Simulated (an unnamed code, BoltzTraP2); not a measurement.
# Band extrema and thermoelectric coefficients of LiVO2, part 2 of 4

Wanted: the gap, valleys, effective masses and constant-relaxation-time transport of LiVO2.

unnamed code; DFT PBEsol+U, scalar-relativistic, plane waves, PAW.

So far, gap on the ground-state mesh (eV): step 2 (a first look on a coarse mesh) 1.64.

### Step 3. Rough relaxation

The start is far from rest, so a rough relaxation on the coarse mesh comes first.

Contents of input.yaml:

```yaml
crystal:
  lattice:
    - [1.41865, 0.819058, 4.924467]
    - [-1.41865, 0.819058, 4.924467]
    - [0.0, -1.638116, 4.924467]
  atoms:
    - { symbol: Li, position: [1.0, 0.0, 0.0] }
    - { symbol: V, position: [0.5, 0.5, 0.5], spin: 1.65 }
    - { symbol: O, position: [0.2418, 0.2418, 0.2418] }
    - { symbol: O, position: [0.7582, 0.7582, 0.7582] }
kpoints:
  mp_grid: { grid: [9, 9, 9] }
hamiltonian:
  xc: pbesol
  hubbard: { sites: [{ species: V, l: d, u_eff: 3.25 }] }
scf:
  occupations: { method: gaussian, width: 0.1 }
output:
  forces: true
  stress: true
  eigenvalues: true
  populations: true
magnetization:
  spin_polarized: true
relax:
  adjacent_minimum: "off"
  f_tol: 0.05
  max_steps: 80
  cell: { stress_tol: 0.5 }
```

The run is started by

```sh
$ dft run input.yaml --threads 2 --pin off --max-ram 5120MiB --backend cpu --events-out ev --progress --plain --runs-dir out
```

Numbers of over 12 decimals in the logs are rounded to 6 here.

The program printed:

```text
[...]
Crystal: 4 atoms, lattice volume = 34.332 Å³
Basis set: ecut = 420 eV, 671 PW (Γ), FFT grids on a1−a3, a2−a3, a3, exchange–correlation on 40×40×72 points (8 copies of the dense FFT grid, shifted against one another)
Bands: 19, of which v1, the nominal top of the filled ones, is band 14 counted from 1 (13 counted from 0)
Symmetry: 12 space group operations
[...]
k-points: 85 of 729
[...]
Starting moments: Σ|m| = 1.65 μB on 1 of 4 sites
[...]
SCF iter   1: F=—  HF=-4211.300760 eV  |F-HF|=—  |Δ(HF+E_count)|=         —  Δρ=9.18e-2 (↑9.18e-2 ↓3.18e-2)  dr2=5.14e0  dr2_m=4.56e-1  M=2.000 μB ∫|m|=2.207 μB  β_m=1.00  ethr=3.10e-3  ⟨swp⟩=4.7  Hψ=12488  notcnv=0
[...]
SCF iter  19: F=-4211.555126 eV  HF=-4211.555126 eV  |F-HF|=2.55e-8  |Δ(HF+E_count)|=   1.07e-8  Δρ=4.85e-6 (↑4.85e-6 ↓3.83e-6)  dr2=3.57e-8  dr2_m=3.62e-10  M=2.000 μB ∫|m|=2.045 μB  ethr=3.57e-10  ⟨swp⟩=3.5  Hψ=11502  notcnv=0
SCF 1 converged in 19 iterations: F = -4211.555126 eV  dr2 = 3.57e-8
[...]
relax step   1: F+E_penalty+E_count = -4211.55512578 eV  Δ(F+E_penalty+E_count) = +0.000e0 eV  max|allowed force component| = 9.271e-1 eV/Å  Δτ_max = 0.0000 Å  P = +13.684 GPa  Ω = 34.332 Å³  (19 SCF iters, dr2 threshold 1.00e-7 eV, accepted)
Crystal: 4 atoms, lattice volume = 35.207 Å³
Basis set: ecut = 420 eV, 675 PW (Γ), FFT grids on a1−a3, a2−a3, a3, exchange–correlation on 40×40×72 points (8 copies of the dense FFT grid, shifted against one another)
[...]
Starting moments: Σ|m| = 1.65 μB on 1 of 4 sites; this step starts from the density that it was given
[...]
iter 1 solved again at ethr=4.25e-5 eV; its pass at ethr=3.10e-3 eV (dr2=1.19e-2 eV) is discarded
[...]
SCF iter   8: F=-4211.675031 eV  HF=-4211.675031 eV  |F-HF|=3.88e-9  |Δ(HF+E_count)|=   1.15e-8  Δρ=5.66e-6 (↑5.66e-6 ↓3.10e-6)  dr2=4.18e-9  dr2_m=5.05e-9  M=2.000 μB ∫|m|=2.053 μB  ethr=1.01e-9  ⟨swp⟩=1.8  Hψ=10637  notcnv=0
SCF 2 converged in 8 iterations: F = -4211.675031 eV  dr2 = 4.18e-9
relax step   2: F+E_penalty+E_count = -4211.67503123 eV  Δ(F+E_penalty+E_count) = -1.199e-1 eV  max|allowed force component| = 4.013e-1 eV/Å  Δτ_max = 0.0173 Å  P = +4.809 GPa  Ω = 35.207 Å³  energy of the carried Pulay correction = -4.181e-3 eV  (8 SCF iters, dr2 threshold 4.00e-7 eV, accepted)
Crystal: 4 atoms, lattice volume = 35.725 Å³
Basis set: ecut = 420 eV, 677 PW (Γ), FFT grids on a1−a3, a2−a3, a3, exchange–correlation on 40×40×72 points (8 copies of the dense FFT grid, shifted against one another)
[...]
SCF iter   7: F=-4211.686238 eV  HF=-4211.686238 eV  |F-HF|=9.79e-10  |Δ(HF+E_count)|=   1.72e-7  Δρ=5.03e-6 (↑5.03e-6 ↓2.73e-6)  dr2=1.15e-8  dr2_m=3.18e-9  M=2.000 μB ∫|m|=2.058 μB  ethr=4.11e-10  ⟨swp⟩=1.9  Hψ=10249  notcnv=0
SCF 3 converged in 7 iterations: F = -4211.686238 eV  dr2 = 1.15e-8
relax step   3: F+E_penalty+E_count = -4211.68623772 eV  Δ(F+E_penalty+E_count) = -1.121e-2 eV  max|allowed force component| = 5.698e-2 eV/Å  Δτ_max = 0.0088 Å  P = +1.014 GPa  Ω = 35.725 Å³  energy of the carried Pulay correction = -6.607e-3 eV  (7 SCF iters, dr2 threshold 4.00e-7 eV, accepted)
[...]
relax step   4: F+E_penalty+E_count = -4211.68611206 eV  Δ(F+E_penalty+E_count) = +1.257e-4 eV  max|allowed force component| = 8.346e-3 eV/Å  Δτ_max = 0.0005 Å  P = +0.076 GPa  Ω = 35.893 Å³  energy of the carried Pulay correction = -7.391e-3 eV  (5 SCF iters, dr2 threshold 4.00e-7 eV, accepted)
[...]
relax step   5: F+E_penalty+E_count = -4211.69842853 eV  Δ(F+E_penalty+E_count) = -1.232e-2 eV  max|allowed force component| = 7.849e-3 eV/Å  Δτ_max = 0.0000 Å  P = +0.626 GPa  Ω = 35.893 Å³  stress off target by 8.54e-1 GPa  SCF on the basis re-selected at this cell (its energy is not comparable with the rows above)  (6 SCF iters)
[...]
relax step   6: F+E_penalty+E_count = -4211.69809802 eV  Δ(F+E_penalty+E_count) = +3.305e-4 eV  max|allowed force component| = 1.046e-2 eV/Å  Δτ_max = 0.0032 Å  P = +0.057 GPa  Ω = 36.057 Å³  energy of the carried Pulay correction = -7.718e-4 eV  (6 SCF iters, dr2 threshold 4.00e-7 eV, accepted)
[...]
SCF iter   4: F=-4211.698877 eV  HF=-4211.698877 eV  |F-HF|=5.94e-9  |Δ(HF+E_count)|=   2.17e-7  Δρ=1.65e-6 (↑1.38e-6 ↓1.65e-6)  dr2=5.32e-10  dr2_m=1.12e-10  M=2.000 μB ∫|m|=2.060 μB  ethr=1.43e-11  ⟨swp⟩=2.5  Hψ=11170  notcnv=0
SCF 7 converged in 4 iterations: F = -4211.698877 eV  dr2 = 5.32e-10
relax step   7: F+E_penalty+E_count = -4211.69887684 eV  Δ(F+E_penalty+E_count) = -7.788e-4 eV  max|allowed force component| = 1.045e-2 eV/Å  Δτ_max = 0.0000 Å  P = +0.067 GPa  Ω = 36.057 Å³  stress off target by 9.84e-2 GPa  SCF on the basis re-selected at this cell (its energy is not comparable with the rows above)  (4 SCF iters)
[...]
SCF converged after 4 iterations
Magnetization: 2.0000 μB (15.0000 up, 13.0000 down)
Absolute magnetization: 2.0601 μB (∫|ρ↑−ρ↓|, with the PAW one-centre terms)
[...]
Per-site moments (μB) at R_I (Å): [(-0.00169498, 0.881965), (1.547316, 0.836224), (0.00641797, 0.836224), (0.00641797, 0.836224)]
Free energy (F): -4211.698877 eV
[...]
Internal energy: -4211.698877 eV  (E = F + TS)
E sigma→0 (E₀):  -4211.698877 eV
Fermi energy:    10.915069 eV
[...]
--- Forces (eV/Å), atoms counted from 1 ---
  atom   1  Li     0.00000000     0.00000000     0.00000000
  atom   2  V      0.00000000     0.00000000    -0.00000000
  atom   3  O      0.00000000    -0.00000000     0.01045043
  atom   4  O     -0.00000000     0.00000000    -0.01045043
  max |Σ_I F_I| component: 2.63e-31 eV/Å
--- Stress (GPa, compression-positive) ---
        0.098360       0.000000       0.000000
        0.000000       0.098360      -0.000000
        0.000000      -0.000000       0.003917
  P = ⅓ Tr σ = 0.0669 GPa (0.669 kbar)
--- Band table (eV; the first three rows and the last of 170) ---
  k-point 0 ↑: bands = [... 10 lower, 8.0490, 8.1511, 8.1511, 8.5243, 8.5243, 12.0252, 14.1995, 14.1995, ... 1 higher]
  k-point 1 ↑: bands = [... 10 lower, 7.2080, 7.5332, 8.1260, 8.9310, 9.0950, 12.0564, 13.8821, 14.1657, ... 1 higher]
  k-point 2 ↑: bands = [... 10 lower, 5.9345, 6.9768, 7.8878, 9.1640, 9.6001, 12.1132, 13.6856, 14.1186, ... 1 higher]
  k-point 84 ↓: bands = [... 10 lower, 7.0882, 7.5268, 7.9234, 13.1860, 13.6612, 13.8840, 14.9300, 15.2491, ... 1 higher]
Occupation matrices written to <dir>
--- Relaxed structure (5 steps of the walk, 5 accepted, 2 SCFs on fresh bases) ---
  F+E_penalty+E_count = -4211.69887684 eV   max|allowed force component| = 1.045e-2 eV/Å   (the final SCF, on the basis selected at the relaxed cell)
  cell:  # Å, volume = 36.0568 Å³
    - [1.469224, 0.848257, 4.821919]
    - [-1.469224, 0.848257, 4.821919]
    - [0, -1.696514, 4.821919]
  atoms:
    - { symbol: Li, position: [1.0, 5.551115123125783e-17, 0.0] }
    - { symbol: V, position: [0.500000, 0.500000, 0.500000] }
    - { symbol: O, position: [0.243378, 0.243378, 0.243378] }
    - { symbol: O, position: [0.756622, 0.756622, 0.756622] }
--- Löwdin populations: 4 sites ---
  site symbol       q [e]    m [muB]
     0     Li      2.2846     0.0037
     1      V     11.7442     1.9844
     2      O      6.9041     0.0010
     3      O      6.9041     0.0010
  spilling = 0.005823 (of n_electrons = 28.000000)
```

Run time: 27 s. Hardware: 2 threads of Intel Xeon Platinum 8488C (Sapphire Rapids), shared host; peak memory 0.51 GiB.

Relaxation path:

| step | energy less that of the first step (eV) | largest force component (eV/Å) | pressure (GPa) | volume (Å³) |
| --- | --- | --- | --- | --- |
| 1 | 0.0000 | 0.9271 | 13.68 | 34.33 |
| 2 | -0.1199 | 0.4013 | 4.81 | 35.21 |
| 3 | -0.1311 | 0.0570 | 1.01 | 35.72 |
| 4 | -0.1310 | 0.0083 | 0.08 | 35.89 |
| 5* | -0.1433 | 0.0078 | 0.63 | 35.89 |
| 6 | -0.1430 | 0.0105 | 0.06 | 36.06 |
| 7* | -0.1438 | 0.0104 | 0.07 | 36.06 |

Relaxation steps marked * repeat the geometry before them on a plane-wave basis chosen anew for their cell, so energy and pressure can jump there.

The run keeps the 12 symmetry operations that it works with, so distortions that break them were not tested.

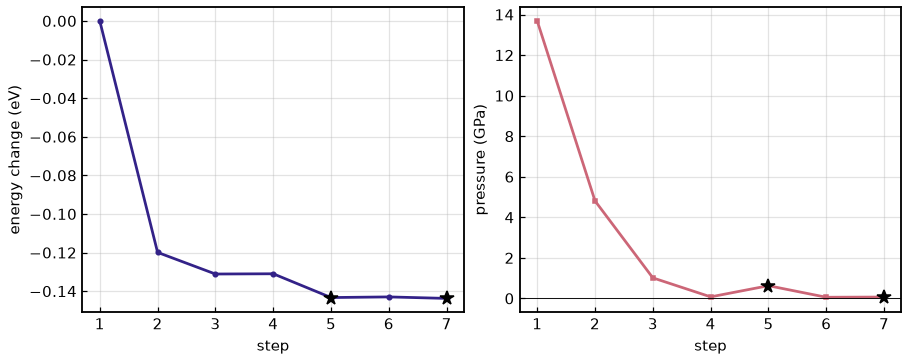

Energy and pressure along the relaxation. Stars mark steps on a basis chosen anew.

| conventional cell, symmetrised | before | after | change |
| --- | --- | --- | --- |
| a (Å) | 2.837 | 2.938 | +3.6 % |
| b (Å) | 2.837 | 2.938 | +3.6 % |
| c (Å) | 14.773 | 14.466 | -2.1 % |
| volume (Å³/atom) | 8.58 | 9.01 | +5.0 % |

The atoms that moved most (Å, as changes of fractional coordinates times the final cell):

| atom | dx | dy | dz | length |
| --- | --- | --- | --- | --- |
| O3 | 0.000 | 0.000 | 0.023 | 0.023 |
| O4 | 0.000 | 0.000 | -0.023 | 0.023 |

The relaxed structure:

```cif
data_structure
_symmetry_space_group_name_H-M 'P 1'
_symmetry_Int_Tables_number 1
_cell_length_a 5.1117
_cell_length_b 5.1117
_cell_length_c 5.1117
_cell_angle_alpha 33.408
_cell_angle_beta 33.408
_cell_angle_gamma 33.408
_cell_volume 36.06
loop_
_atom_site_label
_atom_site_type_symbol
_atom_site_fract_x
_atom_site_fract_y
_atom_site_fract_z
_atom_site_occupancy
Li1 Li 0.00000 0.00000 0.00000 1
V2 V 0.50000 0.50000 0.50000 1
O3 O 0.24338 0.24338 0.24338 1
O4 O 0.75662 0.75662 0.75662 1
```

This step gave:

```yaml
free_energy: -4211.6989 eV
absolute_magnetization: 2.060 μB
site_moments: -0.001695, 1.547, 0.006418, 0.006418 μB
pressure: 0.06688 GPa
energy_per_atom: -1052.9247 eV
volume_per_atom: 9.014 Å³
gap_by_spin: 1.686, 4.025 eV
gap_on_the_ground_state_mesh: 1.686 eV
direct_gap_on_the_ground_state_mesh: 1.686 eV
```

The relaxation ends with a largest force component of 0.010 eV/Å and a pressure of 0.07 GPa.

### Step 4. Relaxing the structure

Gaps and masses hang on the geometry, which is therefore relaxed at this level first.

Contents of input.yaml:

```yaml
crystal:
  lattice:
    - [1.469224494, 0.8482571571, 4.8219194552]
    - [-1.469224494, 0.8482571571, 4.8219194552]
    - [0.0, -1.6965143142, 4.8219194552]
  atoms:
    - { symbol: Li, position: [1.0, 0.0, 0.0] }
    - { symbol: V, position: [0.5, 0.5, 0.5], spin: 1.7 }
    - { symbol: O, position: [0.2433783678, 0.2433783678, 0.2433783678] }
    - { symbol: O, position: [0.7566216322, 0.7566216322, 0.7566216322] }
kpoints:
  mp_grid: { grid: [12, 12, 12] }
hamiltonian:
  xc: pbesol
  hubbard: { sites: [{ species: V, l: d, u_eff: 3.25 }] }
scf:
  occupations: { method: gaussian, width: 0.02 }
output:
  forces: true
  stress: true
  eigenvalues: true
  populations: true
  write_density: true
  write_potential: true
  elf: true
  volumetric_format: npy
magnetization:
  spin_polarized: true
relax:
  adjacent_minimum: "off"
  f_tol: 0.005
  max_steps: 80
  cell: { stress_tol: 0.05 }
```

The program printed:

```text
[...]
Crystal: 4 atoms, lattice volume = 36.057 Å³
Basis set: ecut = 420 eV, 683 PW (Γ), FFT grids on a1−a2, a2, −a2+a3, exchange–correlation on 40×72×40 points (8 copies of the dense FFT grid, shifted against one another)
Bands: 19, of which v1, the nominal top of the filled ones, is band 14 counted from 1 (13 counted from 0)
Symmetry: 12 space group operations
[...]
k-points: 189 of 1728
[...]
Starting moments: Σ|m| = 1.7 μB on 1 of 4 sites
[...]
SCF iter   1: F=—  HF=-4211.390576 eV  |F-HF|=—  |Δ(HF+E_count)|=         —  Δρ=9.74e-2 (↑9.74e-2 ↓3.23e-2)  dr2=5.80e0  dr2_m=5.26e-1  M=2.000 μB ∫|m|=2.371 μB  β_m=1.00  ethr=3.10e-3  ⟨swp⟩=4.0  Hψ=28254  notcnv=0
[...]
SCF iter  21: F=-4211.698910 eV  HF=-4211.698910 eV  |F-HF|=2.07e-8  |Δ(HF+E_count)|=   1.83e-9  Δρ=5.41e-6 (↑5.41e-6 ↓3.80e-6)  dr2=2.36e-8  dr2_m=7.91e-10  M=2.000 μB ∫|m|=2.060 μB  ethr=1.22e-10  ⟨swp⟩=6.3  Hψ=37789  notcnv=0
SCF 1 converged in 21 iterations: F = -4211.698910 eV  dr2 = 2.36e-8
[...]
relax step   1: F+E_penalty+E_count = -4211.69890975 eV  Δ(F+E_penalty+E_count) = +0.000e0 eV  max|allowed force component| = 1.041e-2 eV/Å  Δτ_max = 0.0000 Å  P = +0.069 GPa  Ω = 36.057 Å³  (21 SCF iters, dr2 threshold 1.00e-7 eV, accepted)
Crystal: 4 atoms, lattice volume = 36.058 Å³
[...]
SCF iter   5: F=-4211.698915 eV  HF=-4211.698915 eV  |F-HF|=1.18e-9  |Δ(HF+E_count)|=   8.77e-9  Δρ=1.52e-6 (↑1.52e-6 ↓1.44e-6)  dr2=4.54e-10  dr2_m=3.92e-10  M=2.000 μB ∫|m|=2.060 μB  ethr=8.07e-11  ⟨swp⟩=4.5  Hψ=35147  notcnv=0
SCF 2 converged in 5 iterations: F = -4211.698915 eV  dr2 = 4.54e-10
relax step   2: F+E_penalty+E_count = -4211.69891491 eV  Δ(F+E_penalty+E_count) = -5.155e-6 eV  max|allowed force component| = 4.203e-3 eV/Å  Δτ_max = 0.0004 Å  P = +0.019 GPa  Ω = 36.058 Å³  energy of the carried Pulay correction = -4.135e-6 eV  (5 SCF iters, dr2 threshold 2.51e-8 eV, accepted)
[...]
SCF iter   5: F=-4211.698927 eV  HF=-4211.698927 eV  |F-HF|=1.18e-11  |Δ(HF+E_count)|=  8.64e-11  Δρ=1.98e-7 (↑1.98e-7 ↓1.48e-7)  dr2=2.18e-11  dr2_m=1.36e-12  M=2.000 μB ∫|m|=2.060 μB  ethr=1.00e-12  ⟨swp⟩=5.0  Hψ=26193  notcnv=0
SCF 3 converged in 5 iterations: F = -4211.698927 eV  dr2 = 2.18e-11
relax step   3: F+E_penalty+E_count = -4211.69892735 eV  Δ(F+E_penalty+E_count) = -1.244e-5 eV  max|allowed force component| = 4.184e-3 eV/Å  Δτ_max = 0.0000 Å  P = +0.020 GPa  Ω = 36.058 Å³  stress off target by 2.25e-2 GPa  SCF on the basis re-selected at this cell (its energy is not comparable with the rows above)  (5 SCF iters)
[...]
SCF converged after 5 iterations
Magnetization: 2.0000 μB (15.0000 up, 13.0000 down)
Absolute magnetization: 2.0602 μB (∫|ρ↑−ρ↓|, with the PAW one-centre terms)
[...]
Per-site moments (μB) at R_I (Å): [(-0.0017006, 0.881857), (1.547561, 0.836334), (0.00636564, 0.836334), (0.00636564, 0.836334)]
Free energy (F): -4211.698927 eV
[...]
Internal energy: -4211.698927 eV  (E = F + TS)
E sigma→0 (E₀):  -4211.698927 eV
Fermi energy:    10.913608 eV
[...]
--- Forces (eV/Å), atoms counted from 1 ---
  atom   1  Li     0.00000000    -0.00000000     0.00000000
  atom   2  V      0.00000000     0.00000000     0.00000000
  atom   3  O      0.00000000    -0.00000000     0.00418353
  atom   4  O      0.00000000     0.00000000    -0.00418353
  max |Σ_I F_I| component: 4.63e-18 eV/Å
--- Stress (GPa, compression-positive) ---
        0.018640       0.000000      -0.000000
        0.000000       0.018640      -0.000000
       -0.000000      -0.000000       0.022488
  P = ⅓ Tr σ = 0.0199 GPa (0.199 kbar)
--- Band table (eV; the first three rows and the last of 378) ---
  k-point 0 ↑: bands = [... 10 lower, 8.0518, 8.1500, 8.1500, 8.5217, 8.5217, 12.0243, 14.1964, 14.1964, ... 1 higher]
  k-point 1 ↑: bands = [... 10 lower, 7.5204, 7.7133, 8.1126, 8.8350, 8.9308, 12.0432, 13.9867, 14.1758, ... 1 higher]
  k-point 2 ↑: bands = [... 10 lower, 6.5371, 7.2042, 8.0773, 9.0684, 9.3784, 12.0833, 13.7207, 14.1348, ... 1 higher]
  k-point 188 ↓: bands = [... 10 lower, 6.4228, 8.1070, 8.1070, 13.1782, 13.6614, 13.6614, 15.2491, 15.2491, ... 1 higher]
Occupation matrices written to <dir>
--- Relaxed structure (2 steps of the walk, 2 accepted, 1 SCFs on fresh bases) ---
[...]
cell:  # Å, volume = 36.0577 Å³
    - [1.469511, 0.848423, 4.820156]
    - [-1.469511, 0.848423, 4.820156]
    - [0, -1.696846, 4.820156]
  atoms:
    - { symbol: Li, position: [1.000000, -5.551115123125783e-17, 0.0] }
    - { symbol: V, position: [0.500000, 0.500000, 0.500000] }
    - { symbol: O, position: [0.243405, 0.243405, 0.243405] }
    - { symbol: O, position: [0.756595, 0.756595, 0.756595] }
--- Löwdin populations: 4 sites ---
  site symbol       q [e]    m [muB]
     0     Li      2.2847     0.0037
     1      V     11.7440     1.9845
     2      O      6.9041     0.0009
     3      O      6.9041     0.0009
  spilling = 0.005824 (of n_electrons = 28.000000)
```

Wall time 32 s (2 threads); peak memory 0.71 GiB; 62 s of CPU time.

Little changed from the start: no atom moved by 0.005 Å and no cell edge by 0.1 %.

This step gave:

```
site moments : -0.001701, 1.548, 0.006366, 0.006366 μB
pressure     : 0.01992 GPa
gap by spin  : 1.686, 3.986 eV
```

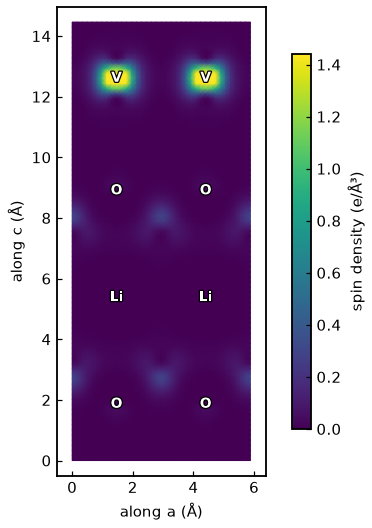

Spin density in the ac plane of the conventional cell at fractional y = 0.000, with atoms of Li and V and O within 0.2 Å of it. The map starts off the cell's origin, so that atoms lie inside it.

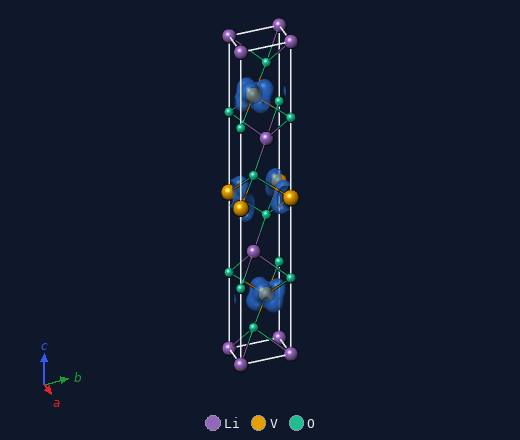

Surface of spin density = 0.21 e/Å³, which holds about 70 % of the integral of its size. Bonds to atoms that aren't drawn are left out.

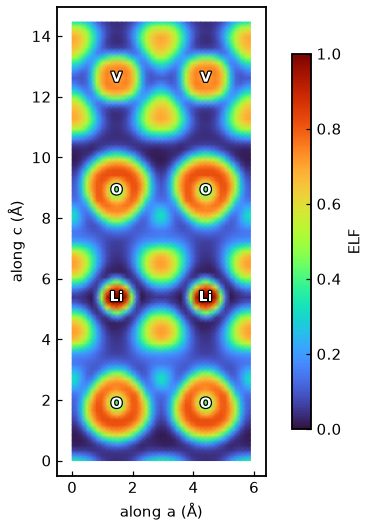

ELF in the ac plane of the conventional cell at fractional y = 0.000, with atoms of Li and V and O within 0.2 Å of it. It is the smooth field of the valence electrons, not physical close to the nuclei. The map starts off the cell's origin, so that atoms lie inside it.

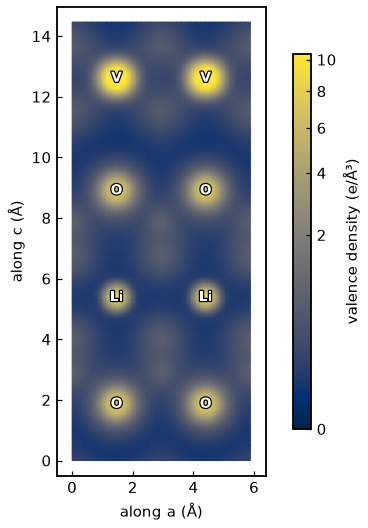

Valence density in the ac plane of the conventional cell at fractional y = 0.000, with atoms of Li and V and O within 0.2 Å of it. It is the smooth field of the valence electrons, not physical close to the nuclei. The map starts off the cell's origin, so that atoms lie inside it. The colour scale is stretched toward low values.

### Step 5. Tight relaxation

The runs that follow take small differences, which need a base closer to rest than an ordinary relaxation gives.

input.yaml, the sections that differ from step 4:

```yaml
crystal:
  lattice:
    - [1.4695113843, 0.8484227933, 4.8201562165]
    - [-1.4695113843, 0.8484227933, 4.8201562165]
    - [0.0, -1.6968455866, 4.8201562165]
  atoms:
    - { symbol: Li, position: [1.0, 0.0, 0.0] }
    - { symbol: V, position: [0.5, 0.5, 0.5], spin: 1.7 }
    - { symbol: O, position: [0.243405119, 0.243405119, 0.243405119] }
    - { symbol: O, position: [0.756594881, 0.756594881, 0.756594881] }
output:
  forces: true
  stress: true
  eigenvalues: true
  populations: true
relax:
  adjacent_minimum: "off"
  f_tol: 0.001
  max_steps: 60
  cell: { stress_tol: 0.01 }
# kpoints, hamiltonian, scf, magnetization: as in step 4
```

The program printed:

```text
[...]
Crystal: 4 atoms, lattice volume = 36.058 Å³
Basis set: ecut = 420 eV, 683 PW (Γ), FFT grids on a1−a3, a2−a3, a3, exchange–correlation on 40×40×72 points (8 copies of the dense FFT grid, shifted against one another)
Bands: 19, of which v1, the nominal top of the filled ones, is band 14 counted from 1 (13 counted from 0)
[...]
- { symbol: V, position: [0.500000, 0.500000, 0.500000] }
    - { symbol: O, position: [0.243420, 0.243420, 0.243420] }
    - { symbol: O, position: [0.756580, 0.756580, 0.756580] }
--- Löwdin populations: 4 sites ---
  site symbol       q [e]    m [muB]
     0     Li      2.2847     0.0037
     1      V     11.7439     1.9846
     2      O      6.9042     0.0009
     3      O      6.9042     0.0009
  spilling = 0.005824 (of n_electrons = 28.000000)
[key lines of the parts left out:]
SCF converged after 6 iterations
Magnetization: 2.0000 μB (15.0000 up, 13.0000 down)
Free energy (F): -4211.698929 eV
Fermi energy:    10.912911 eV
P = ⅓ Tr σ = -0.0008 GPa (-0.008 kbar)
```

Elapsed: 36 s, on 2 threads; peak memory 0.7 GiB.

Little changed from the start: no atom moved by 0.005 Å and no cell edge by 0.1 %.

This step gave:

```yaml
site_moments: -0.001702, 1.548, 0.006339, 0.006339 μB
pressure: -8.20e-4 GPa
gap_by_spin: 1.687, 3.985 eV
gap_on_the_ground_state_mesh: 1.687 eV
direct_gap_on_the_ground_state_mesh: 1.687 eV
```

The value for the gap on the ground-state mesh stays at 1.69 eV, as in step 4 (changed since: other force threshold).

[end of part 2 of 4]

[Launcher and loader lines and one remark on files are left out of these logs.]

[Logs are printed without paths, hosts, clocks, repeated set-up lines and the standing remarks that a program may print on its own settings, such as how far it seeks lower states.]

[Hosts, paths, dates, database ids (printed as entryN), source tags and the programs' standing remarks are cut or masked in the printed files.]
